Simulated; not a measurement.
Molecular dynamics, with input and output: BSiH4SF

BSiH4SF, computed with RKS r2SCAN-d4/def2-SVP.

The geometry comes from this level: PBE0-D4/def2-TZVP. Figures and captions count atoms from 1; the log counts them from 0 in places.

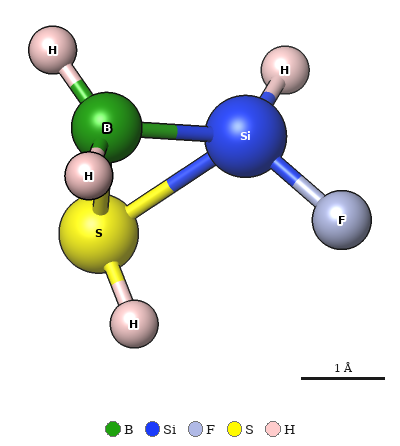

The structure as given in the input (ball-and-stick view, seen at a tilt).

Summary:

| quantity | value |
| --- | --- |
| outcome | finished |
| mean temperature over the second half | 553 K |
| trajectory | 30 steps, 30 fs |
| ensemble | nvt_nose_hoover |
| temperature in the input | 1000 K |
| time step | 1 fs |
| potential energy (last step) | −22160.6098 eV |
| mean-field energy (last step) | −22160.5692 eV |
| dispersion energy (last step) | −0.0406 eV |
| SCF solution under orbital rotations (last step) | stable |
| largest force (length of the vector) (last step) | 2.023 eV/Å |
| dipole moment (last step) | 0.69 D |
| hardware | 2 threads of AMD EPYC, 23 GiB of memory available, shared host |
| wall time | 59 s (CPU time 1.9 min) |
| peak memory | 0.16 GiB |

Notes:

So short a trajectory is not equilibrated. The temperature stays far from the 1000 K of the thermostat over the second half: the run isn't equilibrated.

The input:
```yaml
crystal:
  periodic: [false, false, false]
  atoms:
    - {symbol: B, position_ang: [-0.886095, 0.680083, 0.045925]}
    - {symbol: Si, position_ang: [0.999961, 0.274683, 0.073234]}
    - {symbol: F, position_ang: [1.750287, -0.485837, 1.261205]}
    - {symbol: S, position_ang: [-0.484447, -1.145156, -0.872797]}
    - {symbol: H, position_ang: [-1.204023, 1.405414, -0.852753]}
    - {symbol: H, position_ang: [-1.589439, 0.527148, 0.996818]}
    - {symbol: H, position_ang: [2.026983, 0.590032, -0.945055]}
    - {symbol: H, position_ang: [-0.521227, -1.903567, 0.237523]}
basis:
  gaussian: {orbitals: def2-SVP}
hamiltonian: {xc: {name: r2SCAN}, dispersion: d4}
md: {timestep: 1 fs, n_steps: 30, ensemble: nvt_nose_hoover, temperature: 1000, initial_velocities: maxwell_boltzmann, seed: 791}
```

Launch command:
```bash
dft run in.yaml --threads 2 --pin off --events-out ev --progress --plain --max-ram 4352MiB
```

Log:
```
Functional definition: r2SCAN
  name "r2SCAN"
  cite "Furness, Kaplan, Ning, Perdew & Sun, J. Phys. Chem. Lett. 11, 8208 (2020) doi:10.1021/acs.jpclett.0c02405"
  cite "Furness, Kaplan, Ning, Perdew & Sun, J. Phys. Chem. Lett. 11, 9248 (2020) doi:10.1021/acs.jpclett.0c03077"
  parent r2scan
  parameter k0 = 0.174
  parameter k1 = 0.065
  parameter a1 = 4.9479
  exchange = r2scan_x(k0 = k0, k1 = k1, a1 = a1)
  correlation = r2scan_c
935 factors; their error is unknown
mean field evaluation 1: about -22156.5516 eV, gradient 4.1e1 eV
mean field evaluation 2: about -22152.2052 eV, gradient 5.8e1 eV
mean field evaluation 4: about -22161.0699 eV, gradient 4.1e0 eV
mean field evaluation 8: about -22161.1121 eV, gradient 6.3e-2 eV
mean field evaluation 16: about -22161.0488 eV, gradient 2.7e-5 eV
mean field -22161.04879576 eV, -814.4035219460 hartree, gradient 2.7e-5 eV, S^2 0.000000; 0 other end points of the search recorded, 0 dependent functions left out
the calculation of the forces begins
reference -22161.04880478 eV, -814.4035222771 hartree; 24, 24 occupied and 60, 60 virtual orbitals, 935 factors
md step     0: t =     0.00 fs  T =  1000.0 K  F+E_penalty+E_count = -22161.08938473 eV  E_kin = 0.775560 eV  conserved = -22160.31382474 eV  (28 SCF iters)
these checks for a lower state are left out or cut short: starts, cluster_reference, orbital_swaps, neighbouring_geometries, increment
935 factors; their error is unknown
mean field -22161.02006832 eV, -814.4024662320 hartree, gradient 1.2e-5 eV, S^2 0.000000; 0 other end points of the search recorded, 0 dependent functions left out
the calculation of the forces begins
reference -22161.02007735 eV, -814.4024665635 hartree; 24, 24 occupied and 60, 60 virtual orbitals, 935 factors
md step     1: t =     1.00 fs  T =   965.0 K  F+E_penalty+E_count = -22161.06067013 eV  E_kin = 0.748449 eV  conserved = -22160.31222153 eV  (31 SCF iters, 3 dispersion substeps)
[... from here on the SCF iterations and repeated set-up lines of each step are left out, up to the last step ...]
md step     2: t =     2.00 fs  T =   887.0 K  F+E_penalty+E_count = -22160.99909295 eV  E_kin = 0.687885 eV  conserved = -22160.31121487 eV  (30 SCF iters, 3 dispersion substeps)
md step     3: t =     3.00 fs  T =   784.1 K  F+E_penalty+E_count = -22160.91963917 eV  E_kin = 0.608125 eV  conserved = -22160.31154215 eV  (31 SCF iters, 3 dispersion substeps)
md step     4: t =     4.00 fs  T =   657.1 K  F+E_penalty+E_count = -22160.82121577 eV  E_kin = 0.509632 eV  conserved = -22160.31165255 eV  (31 SCF iters, 3 dispersion substeps)
md step     5: t =     5.00 fs  T =   509.1 K  F+E_penalty+E_count = -22160.70528630 eV  E_kin = 0.394834 eV  conserved = -22160.31058620 eV  (30 SCF iters, 3 dispersion substeps)
md step     6: t =     6.00 fs  T =   361.3 K  F+E_penalty+E_count = -22160.58896197 eV  E_kin = 0.280206 eV  conserved = -22160.30897069 eV  (30 SCF iters, 3 dispersion substeps)
md step     7: t =     7.00 fs  T =   244.7 K  F+E_penalty+E_count = -22160.49720804 eV  E_kin = 0.189788 eV  conserved = -22160.30771963 eV  (29 SCF iters, 3 dispersion substeps)
md step     8: t =     8.00 fs  T =   184.2 K  F+E_penalty+E_count = -22160.44970222 eV  E_kin = 0.142824 eV  conserved = -22160.30726314 eV  (30 SCF iters, 3 dispersion substeps)
md step     9: t =     9.00 fs  T =   189.1 K  F+E_penalty+E_count = -22160.45380994 eV  E_kin = 0.146635 eV  conserved = -22160.30765887 eV  (30 SCF iters, 3 dispersion substeps)
md step    10: t =    10.00 fs  T =   251.7 K  F+E_penalty+E_count = -22160.50336377 eV  E_kin = 0.195194 eV  conserved = -22160.30879938 eV  (30 SCF iters, 3 dispersion substeps)
md step    11: t =    11.00 fs  T =   349.8 K  F+E_penalty+E_count = -22160.58072904 eV  E_kin = 0.271310 eV  conserved = -22160.31028131 eV  (31 SCF iters, 3 dispersion substeps)
md step    12: t =    12.00 fs  T =   456.2 K  F+E_penalty+E_count = -22160.66378543 eV  E_kin = 0.353836 eV  conserved = -22160.31116509 eV  (30 SCF iters, 3 dispersion substeps)
md step    13: t =    13.00 fs  T =   555.1 K  F+E_penalty+E_count = -22160.73955739 eV  E_kin = 0.430479 eV  conserved = -22160.31077875 eV  (31 SCF iters, 3 dispersion substeps)
md step    14: t =    14.00 fs  T =   649.8 K  F+E_penalty+E_count = -22160.81193625 eV  E_kin = 0.503928 eV  conserved = -22160.31032915 eV  (30 SCF iters, 3 dispersion substeps)
md step    15: t =    15.00 fs  T =   742.7 K  F+E_penalty+E_count = -22160.88449766 eV  E_kin = 0.576027 eV  conserved = -22160.31154618 eV  (30 SCF iters, 3 dispersion substeps)
md step    16: t =    16.00 fs  T =   811.8 K  F+E_penalty+E_count = -22160.93905610 eV  E_kin = 0.629638 eV  conserved = -22160.31337001 eV  (31 SCF iters, 3 dispersion substeps)
md step    17: t =    17.00 fs  T =   826.8 K  F+E_penalty+E_count = -22160.94998470 eV  E_kin = 0.641214 eV  conserved = -22160.31367090 eV  (31 SCF iters, 3 dispersion substeps)
md step    18: t =    18.00 fs  T =   782.0 K  F+E_penalty+E_count = -22160.91297091 eV  E_kin = 0.606500 eV  conserved = -22160.31232653 eV  (28 SCF iters, 3 dispersion substeps)
md step    19: t =    19.00 fs  T =   701.7 K  F+E_penalty+E_count = -22160.84797008 eV  E_kin = 0.544198 eV  conserved = -22160.31053576 eV  (31 SCF iters, 3 dispersion substeps)
md step    20: t =    20.00 fs  T =   619.8 K  F+E_penalty+E_count = -22160.78236281 eV  E_kin = 0.480684 eV  conserved = -22160.30928346 eV  (31 SCF iters, 3 dispersion substeps)
md step    21: t =    21.00 fs  T =   561.1 K  F+E_penalty+E_count = -22160.73570629 eV  E_kin = 0.435168 eV  conserved = -22160.30892984 eV  (31 SCF iters, 3 dispersion substeps)
md step    22: t =    22.00 fs  T =   532.6 K  F+E_penalty+E_count = -22160.71338482 eV  E_kin = 0.413078 eV  conserved = -22160.30946623 eV  (30 SCF iters, 3 dispersion substeps)
md step    23: t =    23.00 fs  T =   523.2 K  F+E_penalty+E_count = -22160.70650188 eV  E_kin = 0.405737 eV  conserved = -22160.31070543 eV  (31 SCF iters, 3 dispersion substeps)
md step    24: t =    24.00 fs  T =   508.1 K  F+E_penalty+E_count = -22160.69545685 eV  E_kin = 0.394079 eV  conserved = -22160.31212122 eV  (31 SCF iters, 3 dispersion substeps)
md step    25: t =    25.00 fs  T =   462.5 K  F+E_penalty+E_count = -22160.65963062 eV  E_kin = 0.358718 eV  conserved = -22160.31245017 eV  (30 SCF iters, 3 dispersion substeps)
md step    26: t =    26.00 fs  T =   385.6 K  F+E_penalty+E_count = -22160.59713972 eV  E_kin = 0.299019 eV  conserved = -22160.31038878 eV  (30 SCF iters, 3 dispersion substeps)
md step    27: t =    27.00 fs  T =   317.9 K  F+E_penalty+E_count = -22160.54104525 eV  E_kin = 0.246542 eV  conserved = -22160.30741311 eV  (29 SCF iters, 3 dispersion substeps)
md step    28: t =    28.00 fs  T =   309.6 K  F+E_penalty+E_count = -22160.53424527 eV  E_kin = 0.240143 eV  conserved = -22160.30761820 eV  (30 SCF iters, 3 dispersion substeps)
md step    29: t =    29.00 fs  T =   356.6 K  F+E_penalty+E_count = -22160.57335403 eV  E_kin = 0.276597 eV  conserved = -22160.31095567 eV  (29 SCF iters, 3 dispersion substeps)
these checks for a lower state are left out or cut short: starts, cluster_reference, orbital_swaps, neighbouring_geometries, increment
935 factors; their error is unknown
mean field -22160.56922718 eV, -814.3858981254 hartree, gradient 1.3e-5 eV, S^2 0.000000; 0 other end points of the search recorded, 0 dependent functions left out
the calculation of the forces begins
reference -22160.56923645 eV, -814.3858984663 hartree; 24, 24 occupied and 60, 60 virtual orbitals, 935 factors
935 factors; their error is unknown
mean field evaluation 256: about -22160.5692 eV, gradient 1.1e-2 eV
mean field -22160.56922718 eV, -814.3858981254 hartree, gradient 1.2e-5 eV, S^2 0.000000; 1 other end points of the search recorded, 0 dependent functions left out
the calculation of the forces begins
reference -22160.56923645 eV, -814.3858984663 hartree; 24, 24 occupied and 60, 60 virtual orbitals, 935 factors
md step    30: t =    30.00 fs  T =   401.9 K  F+E_penalty+E_count = -22160.60978013 eV  E_kin = 0.311713 eV  conserved = -22160.31308220 eV  (30 SCF iters, 3 dispersion substeps)
```

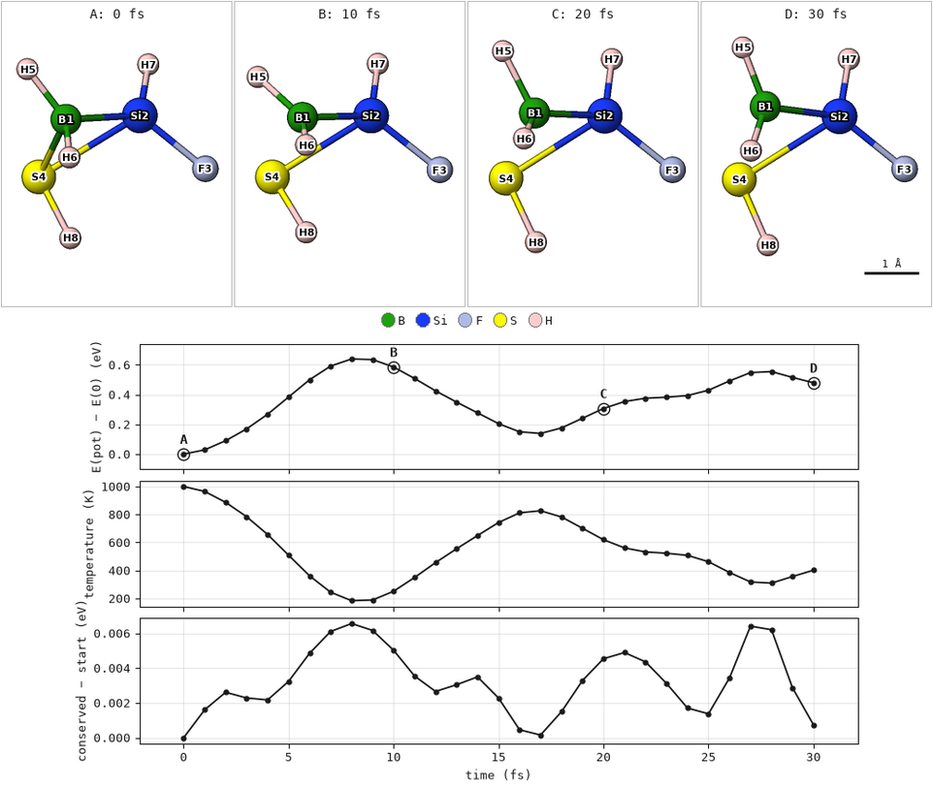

Frames of the molecular dynamics (ball-and-stick, seen at a tilt) above the curves, on which the letters mark them. The trajectory kept here has 31 frames over 30 fs. The temperature starts at 1000 K, ranges from 184 to 1000 K and averages 553 K over the second half. The potential energy ends 0.480 eV above its first value. The conserved quantity stays within 0.0066 eV. After an unweighted best fit of the last frame on the first, the root-mean-square displacement is 0.23 Å.

```
Total energy: -22160.60978941 eV, -814.3873887599 hartree
Atom 0 at    -0.943317     0.926393     0.049683 Å, force     1.203826    -0.924175     0.967645 eV/Å
Atom 1 at     0.964076     0.273056     0.107664 Å, force    -1.653069     0.727328    -0.911453 eV/Å
Atom 2 at     1.788133    -0.522743     1.210339 Å, force     0.595066    -0.600436     1.032189 eV/Å
Atom 3 at    -0.454118    -1.218064    -0.870001 Å, force     0.400970     0.076285    -0.730865 eV/Å
Atom 4 at    -1.009869     1.840207    -0.719727 Å, force    -0.325546    -0.217594    -0.715880 eV/Å
Atom 5 at    -1.834443     0.548662     0.754021 Å, force     0.005644     0.312917     0.331384 eV/Å
Atom 6 at     1.957289     0.769177    -0.891586 Å, force    -0.074137    -0.117275     0.018268 eV/Å
Atom 7 at    -0.465110    -2.120683     0.163984 Å, force    -0.152755     0.742950     0.008712 eV/Å
Dipole moment:     0.113633    -0.073039     0.048265 e Å
```

Trajectory as extended XYZ (Å, eV, eV/Å), 12 of the 31 frames kept, from step=0 to step=30:
```
8
Properties=species:S:1:pos:R:3:forces:R:3 step=0 time_fs=0.0 energy=-22161.08938 temperature=1000.0
B    -0.8861    0.6801    0.0459    0.1978  -0.0222   0.0199
Si    1.0000    0.2747    0.0732   -0.3653   0.7326  -0.5819
F     1.7503   -0.4858    1.2612    0.4766  -0.5389   0.7749
S    -0.4844   -1.1452   -0.8728   -0.1325  -0.1578  -0.3529
H    -1.2040    1.4054   -0.8528   -0.0734   0.1680  -0.2003
H    -1.5894    0.5271    0.9968   -0.1731  -0.0311   0.2335
H     2.0270    0.5900   -0.9451    0.0842   0.0101  -0.0926
H    -0.5212   -1.9036    0.2375   -0.0143  -0.1607   0.1994
8
Properties=species:S:1:pos:R:3:forces:R:3 step=3 time_fs=3.0 energy=-22160.91964 temperature=784.1
B    -0.8768    0.6945    0.0692    0.2294  -0.2621  -0.3100
Si    0.9802    0.2763    0.0744    0.8039   0.4867  -0.6782
F     1.7585   -0.4936    1.2613    0.1658  -0.2139   0.3186
S    -0.4778   -1.1463   -0.8802   -0.2214  -0.7357   0.8260
H    -1.1136    1.1873   -0.9798   -0.3544   1.0801  -0.1988
H    -1.5637    0.6193    1.0341   -0.4375  -0.0398   0.1319
H     2.0183    0.6094   -0.9750   -0.2936  -0.0884   0.3344
H    -0.5459   -1.8156    0.3097    0.1078  -0.2269  -0.4240
8
Properties=species:S:1:pos:R:3:forces:R:3 step=5 time_fs=5.0 energy=-22160.70529 temperature=509.1
B    -0.8695    0.7030    0.0836   -0.3560   0.1689  -1.2011
Si    0.9682    0.2783    0.0741    1.3740   0.2161  -0.4864
F     1.7645   -0.4994    1.2623   -0.0601   0.0196  -0.0027
S    -0.4736   -1.1481   -0.8842   -0.2668  -1.0353   1.3520
H    -1.0693    1.0900   -1.0747   -0.2604   1.1057   0.9456
H    -1.5662    0.6786    1.0660   -0.2841  -0.0483  -0.3267
H     2.0006    0.6187   -0.9815   -0.3085  -0.0797   0.3837
H    -0.5578   -1.7677    0.3415    0.1619  -0.3470  -0.6644
8
Properties=species:S:1:pos:R:3:forces:R:3 step=8 time_fs=8.0 energy=-22160.44970 temperature=184.2
B    -0.8614    0.7170    0.0967   -0.9680   0.4685  -1.6234
Si    0.9538    0.2817    0.0725    1.6660  -0.2653   0.1927
F     1.7731   -0.5079    1.2637   -0.3504   0.3160  -0.4118
S    -0.4680   -1.1530   -0.8871   -0.3067  -0.9988   1.2619
H    -1.0213    1.0250   -1.1423   -0.2379   1.2595   1.6990
H    -1.5876    0.7632    1.0858   -0.0232  -0.1604  -0.8047
H     1.9552    0.6280   -0.9665    0.0676   0.0538   0.0435
H    -0.5643   -1.7236    0.3442    0.1526  -0.6734  -0.3571
8
Properties=species:S:1:pos:R:3:forces:R:3 step=11 time_fs=11.0 energy=-22160.58073 temperature=349.8
B    -0.8606    0.7345    0.0975   -0.7891   0.3128  -0.8805
Si    0.9444    0.2843    0.0715    1.5355  -0.6587   0.9231
F     1.7801   -0.5150    1.2632   -0.5182   0.4971  -0.6731
S    -0.4632   -1.1606   -0.8867   -0.3444  -0.5613   0.6499
H    -0.9944    1.0676   -1.0751   -0.3170   1.3196   0.6443
H    -1.6137    0.8341    1.0418   -0.1446  -0.2716  -0.4708
H     1.9161    0.6422   -0.9485    0.4846   0.1932  -0.3692
H    -0.5579   -1.7365    0.3179    0.0933  -0.8311   0.1763
8
Properties=species:S:1:pos:R:3:forces:R:3 step=14 time_fs=14.0 energy=-22160.81194 temperature=649.8
B    -0.8659    0.7543    0.0917   -0.1728  -0.2253   0.1950
Si    0.9399    0.2849    0.0732    1.6131  -0.6570   0.9218
F     1.7849   -0.5199    1.2596   -0.5479   0.5427  -0.7548
S    -0.4594   -1.1697   -0.8844   -0.4596  -0.2548   0.6241
H    -0.9944    1.2241   -0.9591   -0.2943   1.2314  -1.0442
H    -1.6541    0.8820    0.9604   -0.4892  -0.3467   0.2922
H     1.9140    0.6712   -0.9576    0.2674   0.0889  -0.1407
H    -0.5430   -1.8168    0.3006    0.0832  -0.3792  -0.0934
8
Properties=species:S:1:pos:R:3:forces:R:3 step=16 time_fs=16.0 energy=-22160.93906 temperature=811.8
B    -0.8706    0.7669    0.0879   -0.2457   0.2069  -0.3540
Si    0.9396    0.2843    0.0759    1.6872  -0.4704   0.6112
F     1.7866   -0.5218    1.2554   -0.4953   0.5002  -0.7021
S    -0.4575   -1.1763   -0.8819   -0.5048  -0.2064   0.6809
H    -1.0084    1.3866   -0.9198   -0.0408   0.3833  -0.4660
H    -1.7020    0.8978    0.9151   -0.4001  -0.4371   0.4269
H     1.9270    0.6956   -0.9721   -0.0704  -0.0671   0.2140
H    -0.5292   -1.8914    0.2869    0.0699   0.0905  -0.4110
8
Properties=species:S:1:pos:R:3:forces:R:3 step=19 time_fs=19.0 energy=-22160.84797 temperature=701.7
B    -0.8799    0.7885    0.0794   -0.8965   1.4639  -0.7903
Si    0.9434    0.2821    0.0815    1.3210  -0.1807   0.2374
F     1.7875   -0.5228    1.2464   -0.3216   0.3444  -0.4630
S    -0.4558   -1.1866   -0.8768   -0.4121  -0.0342   0.1847
H    -1.0292    1.6420   -0.8818    0.2768  -1.3069   0.6896
H    -1.7957    0.8888    0.8730    0.3482  -0.5465  -0.0076
H     1.9394    0.7261   -0.9762   -0.3089  -0.2012   0.4586
H    -0.5039   -1.9937    0.2373   -0.0069   0.4613  -0.3093
8
Properties=species:S:1:pos:R:3:forces:R:3 step=22 time_fs=22.0 energy=-22160.71338 temperature=532.6
B    -0.8959    0.8211    0.0652   -0.7587   1.4731  -0.1024
Si    0.9511    0.2793    0.0879    0.1755  -0.0128   0.2162
F     1.7869   -0.5222    1.2354   -0.0499   0.0878  -0.0639
S    -0.4552   -1.1969   -0.8712   -0.1861   0.4598  -0.8495
H    -1.0287    1.7944   -0.7940    0.2231  -1.7111   0.4108
H    -1.8623    0.8342    0.8325    0.7442  -0.4468  -0.1545
H     1.9285    0.7409   -0.9445   -0.0469  -0.1106   0.1504
H    -0.4794   -2.0605    0.1651   -0.1012   0.2606   0.3928
8
Properties=species:S:1:pos:R:3:forces:R:3 step=25 time_fs=25.0 energy=-22160.65963 temperature=462.5
B    -0.9174    0.8645    0.0504    0.3836  -0.2403   1.1732
Si    0.9593    0.2765    0.0950   -1.2211   0.1042   0.2741
F     1.7861   -0.5213    1.2241    0.2706  -0.2319   0.4219
S    -0.4550   -1.2060   -0.8679    0.0668   0.6736  -1.4074
H    -1.0108    1.8112   -0.6780   -0.0974  -0.3096  -1.0401
H    -1.8704    0.7415    0.7824    0.3523  -0.2532   0.2389
H     1.9149    0.7471   -0.9014    0.3971   0.0870  -0.3727
H    -0.4631   -2.1042    0.1240   -0.1521   0.1703   0.7122
8
Properties=species:S:1:pos:R:3:forces:R:3 step=27 time_fs=27.0 energy=-22160.54105 temperature=317.9
B    -0.9308    0.8935    0.0451    1.1136  -1.7191   2.0244
Si    0.9630    0.2747    0.1002   -1.7294   0.3009  -0.0235
F     1.7862   -0.5212    1.2174    0.4568  -0.4293   0.7291
S    -0.4549   -1.2112   -0.8677    0.2223   0.4115  -1.2131
H    -1.0015    1.7987   -0.6414   -0.3125   1.0096  -2.0215
H    -1.8562    0.6663    0.7577    0.0056  -0.1101   0.4821
H     1.9220    0.7540   -0.8871    0.4057   0.0931  -0.4211
H    -0.4593   -2.1248    0.1289   -0.1621   0.4434   0.4436
8
Properties=species:S:1:pos:R:3:forces:R:3 step=30 time_fs=30.0 energy=-22160.60978 temperature=401.9
B    -0.9433    0.9264    0.0497    1.2038  -0.9242   0.9676
Si    0.9641    0.2731    0.1077   -1.6531   0.7273  -0.9115
F     1.7881   -0.5227    1.2103    0.5951  -0.6004   1.0322
S    -0.4541   -1.2181   -0.8700    0.4010   0.0763  -0.7309
H    -1.0099    1.8402   -0.7197   -0.3255  -0.2176  -0.7159
H    -1.8344    0.5487    0.7540    0.0056   0.3129   0.3314
H     1.9573    0.7692   -0.8916   -0.0741  -0.1173   0.0183
H    -0.4651   -2.1207    0.1640   -0.1528   0.7429   0.0087
```

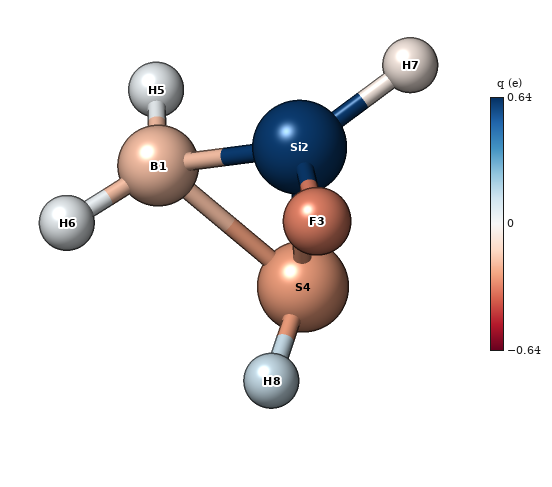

Mulliken charges, as the colour of each atom (ball-and-stick view, seen at a tilt; atoms are numbered from 1 in the order of the input). By element: B −0.19, Si +0.61, F −0.32, S −0.26 and H −0.05 to +0.14 e.
